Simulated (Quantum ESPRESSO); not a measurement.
# Magnetism of CaMn₂As₂ against volume

CaMn₂As₂ (space group P3̄m1, No. 164), with a = 4.000 Å and c = 6.996 Å. Three magnetic states were followed over a range of volumes, computed with PBE in Quantum ESPRESSO (a plane-wave cutoff of 544 eV and 8 × 8 × 4 k-points); the cell was scaled and nothing relaxed.

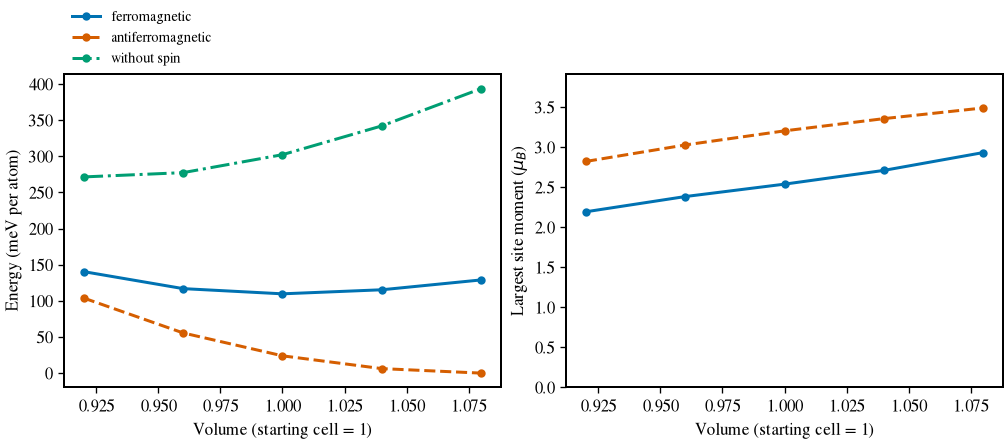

In the antiferromagnetic state all 3 magnetic neighbours at 2.82 Å are antiparallel. Of the states tried, the antiferromagnetic one is lowest at every volume. In the antiferromagnetic state the largest moment grows from 2.82 to 3.49 μB as the cell expands from 0.92 to 1.08. The measured Néel temperature is about 62 K (arXiv:1605.02052), though the pattern of that order isn't compared here. The cell is a computed one from the Materials Project, not a measured one.

Measured cost of this study's runs, whether or not they are used above (Quantum ESPRESSO's pw.x, SCF, CaMn2As2, 5 atoms, k-mesh 8×8×4, cutoff 544.2 eV), all on 2 MPI ranks of Intel Xeon 6975P-C (Granite Rapids), shared host:

| level | runs | wall time |
| --- | --- | --- |
| PBE, spin-polarised | 10 | 51 to 67 s each |
| PBE | 5 | 26 to 32 s each |

[This study's Quantum ESPRESSO runs used version 7.5.]
